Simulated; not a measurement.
# ZnPb2N2: one candidate structure, part 3 of 4

Aim: relax ZnPb2N2 from this start, LiCu2P2 type (I4/mmm, No. 139), and see where it ends.

DFT PBE, scalar-relativistic, plane waves, PAW. The steps go on from the part before.

**4. The relaxation (candidate A)**

input.yaml

```yaml
crystal:
  lattice:
    - [-2.3678199241, 2.3678199241, 6.6175002635]
    - [2.3678199241, -2.3678199241, 6.6175002635]
    - [2.3678199241, 2.3678199241, -6.6175002635]
  atoms:
    - { symbol: Zn, position: [0.0, 0.0, 0.0] }
    - { symbol: Pb, position: [0.75, 0.25, 0.5] }
    - { symbol: Pb, position: [0.25, 0.75, 0.5] }
    - { symbol: "N", position: [0.2710341722, 0.2710341722, 0.0] }
    - { symbol: "N", position: [0.7289658278, 0.7289658278, 0.0] }
basis:
  ecutwfc: 420
kpoints:
  mp_grid: { grid: [12, 12, 12] }
hamiltonian:
  xc: pbe
scf:
  occupations: { method: gaussian, width: 0.1 }
output:
  forces: true
  stress: true
  eigenvalues: true
relax:
  adjacent_minimum: "off"
  f_tol: 0.01
  max_steps: 80
  cell: { stress_tol: 0.05 }
```

The run is started by

```sh
> dft run input.yaml --threads 1 --pin off --max-ram 2560MiB --backend cpu --events-out ev --progress --plain --runs-dir out
```

Log:

```text
Warning: RAYON_NUM_THREADS=1 ignored (pool sized by the plan → 1); use --threads N
basis.fft_grid_basis auto: the FFT boxes are laid along the combinations [[1, 0, 1], [0, 1, 1], [0, 0, 1]] of the cell's own vectors, 4.736, 4.736 and 7.416 Å long. The dense box has 32×32×50 points. Along the cell's own vectors, as sized, it would have 50×50×50, 2.44 times as many. Of the 16 symmetry operations that the crystal satisfies within crystal.symmetry.tolerance (time reversal apart; of a slab, those that keep its plane) the dense box along the cell's own vectors carries 16, and the one as laid loses 12 of those. basis.fft_grid_basis: typed keeps the cell's own vectors: state it where this run's energies or levels are differenced outside the engine with another run's, or held beside a run that keeps those vectors.
Engine: dft, x86_64-unknown-linux-gnu
Pseudopotentials: kind: paw
Pseudopotential: Zn, paw, valence charge 12, recommended cutoff 420 eV (normal), Zn.paw
Pseudopotential: Pb, paw, valence charge 14, recommended cutoff 420 eV (normal), Pb.paw
Pseudopotential: N, paw, valence charge 5, recommended cutoff 420 eV (normal), N.paw
Functional definition: PBE
  parameter kappa = 0.804
  parameter beta = 0.06672455060314922
  exchange = pbe_x(kappa = kappa, mu = beta*pi^2/3)
  correlation = pbe_c(beta = beta)
Crystal: 5 atoms, lattice volume = 148.406 Å³
Basis set: ecut = 420 eV, 2895 PW (Γ), FFT grids on a1+a3, a2+a3, a3, exchange–correlation on 64×64×100 points (8 copies of the dense FFT grid, shifted against one another)
Bands: 30, of which v1, the nominal top of the filled ones, is band 25 counted from 1 (24 counted from 0)
Symmetry: 16 space group operations
Space group: I4/mmm (ITA 139), of the structure as read, at distance tolerance 5.3e-5 Å
k-points: 163 of 1728
Non-local potential: Zn, projectors of the file, l = 0: 2, l = 1: 2, l = 2: 3, l = 3: 1
Non-local potential: Pb, projectors of the file, l = 0: 2, l = 1: 2, l = 2: 2, l = 3: 2
Non-local potential: N, projectors of the file, l = 0: 2, l = 1: 2, l = 2: 1
PAW form: soft (Blöchl's): semilocal exchange-correlation on the pseudo side does not see the compensation charge
PAW one-centre angular grid: Zn, 590 points (default); XC on 64 Gauss nodes
PAW one-centre angular grid: Pb, 590 points (default); XC on 64 Gauss nodes
PAW one-centre angular grid: N, 110 points (default); XC on 64 Gauss nodes
Initial density: superposition of atomic densities (neutral atoms: chi_scale 0, normalization atom), corrected by the library's trained network
Initial wavefunctions: pseudopotential atomic-orbital guess
Functional: x = pbe(κ = 0.804, μ = 0.2195149727645171), c = pbe(β = 0.06672455060314922)
SCF iter   1: F=—  HF=-27893.919003 eV  |F-HF|=—  |Δ(HF+E_count)|=         —  Δρ=5.30e-3  dr2=2.00e-2  ethr=1.77e-3  ⟨swp⟩=7.1  Hψ=23183  notcnv=0
preconditioner: auto → LDOS  [metal: Δε(μ)=0.008 eV  Ē_g=12.386 eV  σ=0.100 eV  W_gap=0.05  n_scr=32 (ndim 8)  ℏωp=21.6 eV  f_vac=0.194  D(μ)=2.07/eV (n_scr^D=10)  β→1.0]
SCF iter   2: F=—  HF=-27893.921588 eV  |F-HF|=—  |Δ(HF+E_count)|=   2.58e-3  Δρ=3.25e-3  dr2=1.03e-2  ethr=4.01e-5  ⟨swp⟩=2.0  Hψ=9185  notcnv=0  defer=2
SCF iter   3: F=—  HF=-27893.919137 eV  |F-HF|=—  |Δ(HF+E_count)|=   2.45e-3  Δρ=1.96e-3  dr2=3.54e-3  ethr=2.06e-5  ⟨swp⟩=2.0  Hψ=6640  notcnv=0  defer=5
SCF iter   4: F=—  HF=-27893.917240 eV  |F-HF|=—  |Δ(HF+E_count)|=   1.90e-3  Δρ=5.57e-4  dr2=2.85e-4  ethr=7.08e-6  ⟨swp⟩=2.0  Hψ=7277  notcnv=0
SCF iter   5: F=—  HF=-27893.917115 eV  |F-HF|=—  |Δ(HF+E_count)|=   1.25e-4  Δρ=1.12e-4  dr2=1.25e-5  ethr=5.70e-7  ⟨swp⟩=2.0  Hψ=6522  notcnv=0
SCF iter   6: F=—  HF=-27893.917107 eV  |F-HF|=—  |Δ(HF+E_count)|=   8.11e-6  Δρ=1.20e-5  dr2=1.62e-7  ethr=2.50e-8  ⟨swp⟩=2.0  Hψ=6633  notcnv=0
SCF iter   7: F=-27893.917107 eV  HF=-27893.917107 eV  |F-HF|=2.29e-10  |Δ(HF+E_count)|=   1.42e-8  Δρ=1.30e-6  dr2=1.91e-9  ethr=2.00e-10  ⟨swp⟩=8.1  Hψ=24686  notcnv=0
SCF 1 converged in 7 iterations: F = -27893.917107 eV  dr2 = 1.91e-9
relax step   1: F+E_penalty+E_count = -27893.91710697 eV  Δ(F+E_penalty+E_count) = +0.000e0 eV  max|allowed force component| = 1.415e-2 eV/Å  Δτ_max = 0.0000 Å  P = +0.213 GPa  Ω = 148.406 Å³  (7 SCF iters, dr2 threshold 1.00e-7 eV, accepted)
Crystal: 5 atoms, lattice volume = 149.426 Å³
Basis set: ecut = 420 eV, 2935 PW (Γ), FFT grids on a1+a3, a2+a3, a3, exchange–correlation on 64×64×100 points (8 copies of the dense FFT grid, shifted against one another)
Initial density: handed on by an earlier stage of this run
Initial wavefunctions: those handed on with the density
iter 1 solved again at ethr=8.43e-7 eV; its pass at ethr=3.10e-3 eV (dr2=4.22e-4 eV) is discarded
SCF iter   1: F=—  HF=-27893.918251 eV  |F-HF|=—  |Δ(HF+E_count)|=         —  Δρ=7.71e-4  dr2=3.36e-4  ethr=8.43e-7  ⟨swp⟩=3.0  Hψ=28933  notcnv=0
preconditioner: auto → LDOS  [metal: Δε(μ)=0.003 eV  Ē_g=12.358 eV  σ=0.100 eV  W_gap=0.02  n_scr=32 (ndim 8)  ℏωp=21.5 eV  f_vac=0.207  D(μ)=2.19/eV (n_scr^D=10)  β→1.0]
SCF iter   2: F=—  HF=-27893.918228 eV  |F-HF|=—  |Δ(HF+E_count)|=   2.30e-5  Δρ=2.31e-4  dr2=4.14e-5  ethr=6.72e-7  ⟨swp⟩=2.0  Hψ=7357  notcnv=0
SCF iter   3: F=—  HF=-27893.918226 eV  |F-HF|=—  |Δ(HF+E_count)|=   1.71e-6  Δρ=2.02e-4  dr2=3.67e-5  ethr=8.28e-8  ⟨swp⟩=2.0  Hψ=7148  notcnv=0
SCF iter   4: F=—  HF=-27893.918206 eV  |F-HF|=—  |Δ(HF+E_count)|=   2.05e-5  Δρ=4.73e-5  dr2=2.22e-6  ethr=7.34e-8  ⟨swp⟩=2.0  Hψ=6617  notcnv=0
SCF iter   5: F=-27893.918205 eV  HF=-27893.918205 eV  |F-HF|=1.56e-8  |Δ(HF+E_count)|=   8.51e-7  Δρ=6.02e-6  dr2=4.14e-8  ethr=6.13e-10  ⟨swp⟩=4.5  Hψ=22093  notcnv=0
SCF 2 converged in 5 iterations: F = -27893.918205 eV  dr2 = 4.14e-8
relax step   2: F+E_penalty+E_count = -27893.91820479 eV  Δ(F+E_penalty+E_count) = -1.098e-3 eV  max|allowed force component| = 1.264e-2 eV/Å  Δτ_max = 0.0112 Å  P = +0.119 GPa  Ω = 149.426 Å³  energy of the carried Pulay correction = -8.230e-4 eV  (5 SCF iters, dr2 threshold 3.06e-7 eV, accepted)
Crystal: 5 atoms, lattice volume = 155.518 Å³
Basis set: ecut = 420 eV, 2999 PW (Γ), FFT grids on a1+a3, a2+a3, a3, exchange–correlation on 64×64×100 points (8 copies of the dense FFT grid, shifted against one another)
iter 1 solved again at ethr=1.89e-5 eV; its pass at ethr=3.10e-3 eV (dr2=9.47e-3 eV) is discarded
SCF iter   1: F=—  HF=-27893.920939 eV  |F-HF|=—  |Δ(HF+E_count)|=         —  Δρ=4.22e-3  dr2=9.46e-3  ethr=1.89e-5  ⟨swp⟩=1.6  Hψ=32943  notcnv=0
preconditioner: auto → LDOS  [metal: Δε(μ)=0.001 eV  Ē_g=12.322 eV  σ=0.100 eV  W_gap=0.00  n_scr=32 (ndim 8)  ℏωp=21.1 eV  f_vac=0.231  D(μ)=2.54/eV (n_scr^D=10)  β→1.0]
SCF iter   2: F=—  HF=-27893.921022 eV  |F-HF|=—  |Δ(HF+E_count)|=   8.34e-5  Δρ=1.24e-3  dr2=1.33e-3  ethr=1.89e-5  ⟨swp⟩=2.0  Hψ=7353  notcnv=0
SCF iter   3: F=—  HF=-27893.921228 eV  |F-HF|=—  |Δ(HF+E_count)|=   2.06e-4  Δρ=1.14e-3  dr2=1.22e-3  ethr=2.65e-6  ⟨swp⟩=2.1  Hψ=7268  notcnv=0
SCF iter   4: F=—  HF=-27893.920598 eV  |F-HF|=—  |Δ(HF+E_count)|=   6.29e-4  Δρ=3.47e-4  dr2=1.15e-4  ethr=2.44e-6  ⟨swp⟩=2.0  Hψ=7176  notcnv=0
SCF iter   5: F=—  HF=-27893.920475 eV  |F-HF|=—  |Δ(HF+E_count)|=   1.24e-4  Δρ=9.71e-5  dr2=9.07e-6  ethr=2.31e-7  ⟨swp⟩=2.0  Hψ=6660  notcnv=0
SCF iter   6: F=-27893.920472 eV  HF=-27893.920472 eV  |F-HF|=2.93e-7  |Δ(HF+E_count)|=   2.88e-6  Δρ=1.61e-5  dr2=2.48e-7  ethr=5.25e-10  ⟨swp⟩=6.4  Hψ=26824  notcnv=0
SCF 3 converged in 6 iterations: F = -27893.920472 eV  dr2 = 2.48e-7
relax step   3: F+E_penalty+E_count = -27893.92047175 eV  Δ(F+E_penalty+E_count) = -2.267e-3 eV  max|allowed force component| = 3.320e-3 eV/Å  Δτ_max = 0.0633 Å  P = -0.072 GPa  Ω = 155.518 Å³  energy of the carried Pulay correction = -5.625e-3 eV  (6 SCF iters, dr2 threshold 2.62e-7 eV, accepted)
[... from here on, the SCF cycles and remarks between the steps are left out ...]
relax step   4: F+E_penalty+E_count = -27893.92006219 eV  Δ(F+E_penalty+E_count) = +4.096e-4 eV  max|allowed force component| = 6.467e-4 eV/Å  Δτ_max = 0.0023 Å  P = -0.054 GPa  Ω = 156.921 Å³  energy of the carried Pulay correction = -6.704e-3 eV  (6 SCF iters, dr2 threshold 6.39e-8 eV, accepted)
relax step   5: F+E_penalty+E_count = -27893.92020343 eV  Δ(F+E_penalty+E_count) = -1.412e-4 eV  max|allowed force component| = 8.983e-4 eV/Å  Δτ_max = 0.0021 Å  P = +0.009 GPa  Ω = 156.804 Å³  energy of the carried Pulay correction = -6.614e-3 eV  (6 SCF iters, dr2 threshold 1.86e-8 eV, accepted)
relax step   6: F+E_penalty+E_count = -27893.93119298 eV  Δ(F+E_penalty+E_count) = -1.099e-2 eV  max|allowed force component| = 1.346e-3 eV/Å  Δτ_max = 0.0000 Å  P = +0.100 GPa  Ω = 156.804 Å³  stress off target by 1.90e-1 GPa  SCF on the basis re-selected at this cell (its energy is not comparable with the rows above)  (7 SCF iters)
relax step   7: F+E_penalty+E_count = -27893.93107214 eV  Δ(F+E_penalty+E_count) = +1.208e-4 eV  max|allowed force component| = 9.605e-4 eV/Å  Δτ_max = 0.0175 Å  P = +0.050 GPa  Ω = 159.721 Å³  energy of the carried Pulay correction = -2.601e-3 eV  (6 SCF iters, dr2 threshold 9.01e-8 eV, accepted)
relax step   8: F+E_penalty+E_count = -27893.92862319 eV  Δ(F+E_penalty+E_count) = +2.449e-3 eV  max|allowed force component| = 1.111e-3 eV/Å  Δτ_max = 0.0270 Å  P = -0.000 GPa  Ω = 163.279 Å³  energy of the carried Pulay correction = -6.096e-3 eV  (7 SCF iters, dr2 threshold 2.47e-8 eV, accepted)
relax step   9: F+E_penalty+E_count = -27893.93601133 eV  Δ(F+E_penalty+E_count) = -7.388e-3 eV  max|allowed force component| = 1.769e-3 eV/Å  Δτ_max = 0.0000 Å  P = +0.025 GPa  Ω = 163.279 Å³  stress off target by 7.96e-2 GPa  SCF on the basis re-selected at this cell (its energy is not comparable with the rows above)  (7 SCF iters)
relax step  10: F+E_penalty+E_count = -27893.93458550 eV  Δ(F+E_penalty+E_count) = +1.426e-3 eV  max|allowed force component| = 1.959e-4 eV/Å  Δτ_max = 0.0118 Å  P = +0.005 GPa  Ω = 165.729 Å³  energy of the carried Pulay correction = -2.131e-3 eV  (7 SCF iters, dr2 threshold 1.58e-8 eV, accepted)
relax step  11: F+E_penalty+E_count = -27893.93377802 eV  Δ(F+E_penalty+E_count) = +8.075e-4 eV  max|allowed force component| = 2.724e-4 eV/Å  Δτ_max = 0.0062 Å  P = +0.000 GPa  Ω = 166.661 Å³  energy of the carried Pulay correction = -2.994e-3 eV  (7 SCF iters, accepted)
Basis set: ecut = 420 eV, 3273 PW (Γ), FFT grids on a1+a3, a2+a3, a3, exchange–correlation on 64×64×120 points (8 copies of the dense FFT grid, shifted against one another)
iter 1 solved again at ethr=1.01e-7 eV; its pass at ethr=3.10e-3 eV (dr2=5.05e-5 eV) is discarded
SCF iter   1: F=—  HF=-27893.933636 eV  |F-HF|=—  |Δ(HF+E_count)|=         —  Δρ=1.72e-4  dr2=3.82e-6  ethr=1.01e-7  ⟨swp⟩=4.0  Hψ=38231  notcnv=0
preconditioner: auto → LDOS  [metal: Δε(μ)=0.006 eV  Ē_g=12.289 eV  σ=0.100 eV  W_gap=0.03  n_scr=32 (ndim 8)  ℏωp=20.3 eV  f_vac=0.268  D(μ)=2.58/eV (n_scr^D=10)  β→1.0]
SCF iter   2: F=—  HF=-27893.937050 eV  |F-HF|=—  |Δ(HF+E_count)|=   3.41e-3  Δρ=2.90e-5  dr2=1.04e-6  ethr=7.65e-9  ⟨swp⟩=3.0  Hψ=7871  notcnv=0
SCF iter   3: F=—  HF=-27893.937049 eV  |F-HF|=—  |Δ(HF+E_count)|=   1.45e-6  Δρ=1.43e-5  dr2=2.21e-7  ethr=2.07e-9  ⟨swp⟩=2.0  Hψ=6815  notcnv=0
SCF iter   4: F=—  HF=-27893.937049 eV  |F-HF|=—  |Δ(HF+E_count)|=   5.59e-7  Δρ=8.30e-6  dr2=5.81e-8  ethr=4.43e-10  ⟨swp⟩=2.0  Hψ=6601  notcnv=0
SCF iter   5: F=—  HF=-27893.937050 eV  |F-HF|=—  |Δ(HF+E_count)|=   9.92e-7  Δρ=3.10e-6  dr2=9.62e-9  ethr=1.16e-10  ⟨swp⟩=2.0  Hψ=6591  notcnv=0
SCF iter   6: F=—  HF=-27893.937051 eV  |F-HF|=—  |Δ(HF+E_count)|=   1.56e-7  Δρ=6.87e-7  dr2=4.97e-10  ethr=1.92e-11  ⟨swp⟩=2.0  Hψ=6722  notcnv=0
SCF iter   7: F=-27893.937051 eV  HF=-27893.937051 eV  |F-HF|=2.55e-10  |Δ(HF+E_count)|=   5.46e-9  Δρ=1.00e-7  dr2=1.30e-11  ethr=1.00e-12  ⟨swp⟩=5.0  Hψ=24345  notcnv=0
SCF 12 converged in 7 iterations: F = -27893.937051 eV  dr2 = 1.30e-11
relax step  12: F+E_penalty+E_count = -27893.93705053 eV  Δ(F+E_penalty+E_count) = -3.273e-3 eV  max|allowed force component| = 4.218e-4 eV/Å  Δτ_max = 0.0000 Å  P = +0.006 GPa  Ω = 166.661 Å³  stress off target by 2.99e-2 GPa  SCF on the basis re-selected at this cell (its energy is not comparable with the rows above)  (7 SCF iters)
basis re-selected at this cell: Δ(F+E_penalty+E_count) = -3.273e-3 eV, ΔP = +0.006 GPa vs the last step (what re-selecting the basis moved, of the pressure what is left beyond the Pulay correction that the steps carried, after the strain that the cell walked since its last selection, with what the two solves' SCF thresholds leave and, on support functions, any second-order correction that the steps lacked; it is no measure of the basis error at this ecutwfc). The dense FFT grid was sized anew with the basis: this SCF ran on 32×32×60 points, the steps before it on 32×32×54, so part of this shift can come from that change (see relax.cell in the input reference). This SCF's stress stands 2.99e-2 GPa from its target on what of the cell is left free (relax.cell.stress_tol is 5.00e-2 GPa) and its largest allowed force component is 4.22e-4 eV/Å (relax.f_tol is 1.00e-2 eV/Å): within both
SCF converged after 7 iterations
Free energy (F): -27893.937051 eV
Harris-Foulkes:  -27893.937051 eV  (|F-HF|=2.55e-10)
Internal energy: -27893.924131 eV  (E = F + TS)
E sigma→0 (E₀):  -27893.930591 eV
Entropy (-TS):   -0.012919 eV (-2.584 meV/atom)
Fermi energy:    3.899638 eV
--- Per-component energies (eV) ---
  E_band       = -321.423230
  E_kinetic    = 955.582989
  E_local      = -6725.072306  (includes V_loc(G=0)·N_el)
  E_nonlocal   = 1407.861525
  E_hartree    = 2802.021790
  E_xc         = -691.911216
  E_vxc        = -459.798541  (∫ρ·V_xc dr)
  E_paw        = -22893.030397  (= ΣΔE_a)
  E_vpaw       = -1104.040382  (= ΣTr[D̂ρ^β])
  E_aug_tail   = -0.000091  (compensation charges beyond the density's cutoff)
  E_ewald      = -2749.376426
  E_smearing   = -0.012919  (= −TS)
  E_closure    = 0.000000  (closes the sum)
  Σ components = -27893.937051   (vs F -27893.937051, Δ=0.00e0)
--- Forces (eV/Å), atoms counted from 1 ---
  atom   1  Zn     0.00000000     0.00000000    -0.00000000
  atom   2  Pb     0.00000000    -0.00000000     0.00000000
  atom   3  Pb     0.00000000    -0.00000000     0.00000000
  atom   4  N     -0.00000000     0.00000000     0.00042179
  atom   5  N     -0.00000000    -0.00000000    -0.00042179
  max |Σ_I F_I| component: 6.51e-19 eV/Å
--- Stress (GPa, compression-positive) ---
       -0.005624      -0.000000       0.000000
       -0.000000      -0.005624       0.000000
        0.000000       0.000000       0.029907
  P = ⅓ Tr σ = 0.0062 GPa (0.062 kbar)
--- Band table (eV; the first three rows and the last of 163) ---
  k-point 0: bands = ["-13.7592", "-13.6291", "-13.2082", "-13.1184", "-13.1184", "-13.0654", "-13.0076", "-13.0076", "-12.8022", "-12.6559", "-10.6360", "-7.7335", "-2.5123", "-2.4929", "-2.4925", "-2.4925", "-2.4917", "-2.2270", "-1.3132", "-1.3132", "-1.2697", "0.3776", "1.2641", "1.2641", "1.2676", "2.7297", "5.8582", "6.5101", "7.8666", "7.8666"]
  k-point 1: bands = ["-13.7215", "-13.5999", "-13.1922", "-13.1205", "-13.1103", "-13.0742", "-13.0173", "-13.0067", "-12.8183", "-12.6775", "-10.5968", "-7.8833", "-2.9647", "-2.5108", "-2.4935", "-2.4926", "-2.4913", "-2.4882", "-1.6999", "-1.0870", "-0.3790", "0.4779", "1.1811", "1.3612", "1.7877", "2.7242", "5.8463", "6.1481", "7.5502", "8.0649"]
  k-point 2: bands = ["-13.6132", "-13.5244", "-13.1453", "-13.1253", "-13.1025", "-13.0881", "-13.0434", "-13.0043", "-12.8619", "-12.7321", "-10.4784", "-8.2671", "-3.8136", "-2.5940", "-2.5065", "-2.4952", "-2.4933", "-2.4899", "-2.4842", "-0.4798", "0.7777", "1.0536", "1.2904", "1.6356", "2.4760", "2.8297", "5.5188", "5.7894", "7.0302", "8.1381"]
  k-point 162: bands = ["-13.7592", "-13.6291", "-13.2082", "-13.1184", "-13.1184", "-13.0654", "-13.0076", "-13.0076", "-12.8022", "-12.6559", "-10.6352", "-7.7336", "-2.5179", "-2.4931", "-2.4929", "-2.4909", "-2.4909", "-2.2220", "-1.3168", "-1.3168", "-1.2291", "-0.0741", "1.2644", "1.2644", "1.9588", "2.7337", "6.2178", "6.6371", "6.9774", "7.9609"]
--- Relaxed structure (9 steps of the walk, 9 accepted, 3 SCFs on fresh bases) ---
  F+E_penalty+E_count = -27893.93705053 eV   max|allowed force component| = 4.218e-4 eV/Å   (the final SCF, on the basis selected at the relaxed cell)
  cell:  # Å, volume = 166.6613 Å³
    - [-2.38016839651565, 2.38016839651565, 7.35460471223043]
    - [2.38016839651565, -2.38016839651565, 7.35460471223043]
    - [2.38016839651565, 2.38016839651565, -7.35460471223043]
  atoms:
    - { symbol: Zn, position: [-1.7039217445962776e-19, -1.7039217445962867e-19, -1.0105254359219294e-33] }
    - { symbol: Pb, position: [0.75, 0.25, 0.5] }
    - { symbol: Pb, position: [0.25, 0.75, 0.5] }
    - { symbol: N, position: [0.26066947205659613, 0.26066947205659613, 6.690771908276196e-34] }
    - { symbol: N, position: [0.739330527943404, 0.739330527943404, 9.84732638776441e-34] }
```

Run time: 8.4 min. Hardware: 1 thread of Intel Xeon Platinum 8375C at 2.90GHz (Ice Lake), shared host; peak memory 0.89 GiB.

The steps of the relaxation:

| step | E - E(step 1) (eV/cell) | largest force component (eV/Å) | pressure (GPa) | volume (Å³) |
| --- | --- | --- | --- | --- |
| 1 | 0.0000 | 0.0142 | 0.21 | 148.41 |
| 2 | -0.0011 | 0.0126 | 0.12 | 149.43 |
| 3 | -0.0034 | 0.0033 | -0.07 | 155.52 |
| 4 | -0.0030 | 0.0006 | -0.05 | 156.92 |
| 5 | -0.0031 | 0.0009 | 0.01 | 156.80 |
| 6 | -0.0141 | 0.0013 | 0.10 | 156.80 |
| 7 | -0.0140 | 0.0010 | 0.05 | 159.72 |
| 8 | -0.0115 | 0.0011 | 0.00 | 163.28 |
| 9 | -0.0189 | 0.0018 | 0.02 | 163.28 |
| 10 | -0.0175 | 0.0002 | 0.01 | 165.73 |
| 11 | -0.0167 | 0.0003 | 0.00 | 166.66 |
| 12 | -0.0199 | 0.0004 | 0.01 | 166.66 |

Step 1 is the start. Steps 6, 9, 12 each repeat the geometry before them on a plane-wave basis chosen anew, so the energy can jump there without any move. The walk judges its steps with a correction for the finite basis (Pulay term) that this column leaves out, so accepted steps can climb here and lower ones be refused.

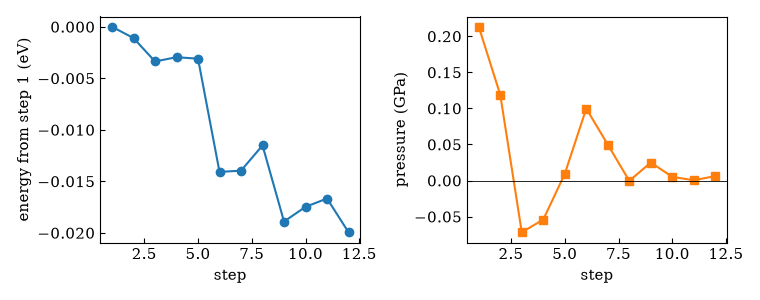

Energy and pressure along the relaxation.

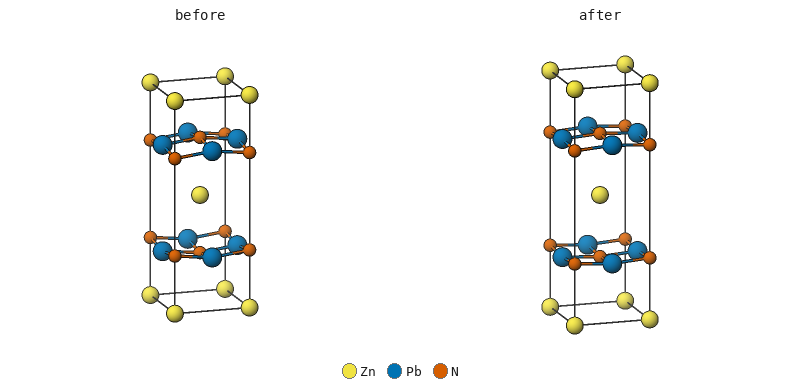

Before and after, at one scale.

Lengths and angles in the start's conventional setting:

|  | before | after | change |
| --- | --- | --- | --- |
| a (Å) | 4.736 | 4.760 | +0.5 % |
| b (Å) | 4.736 | 4.760 | +0.5 % |
| c (Å) | 13.235 | 14.709 | +11.1 % |
| volume (Å³/atom) | 29.68 | 33.33 | +12.3 % |
| shortest distance (Å) | 2.384 | 2.385 | +0.1 % |
| space group (0.01 Å) | I4/mmm | I4/mmm | same |

The end holds layers, chains or molecules that no bond joins, and this functional has no dispersion term, so the space between them comes out too large.

Forces and stress were held to the start's 16 operations: a distortion of lower symmetry was not tested.

(Part 3 of 4 ends here.)
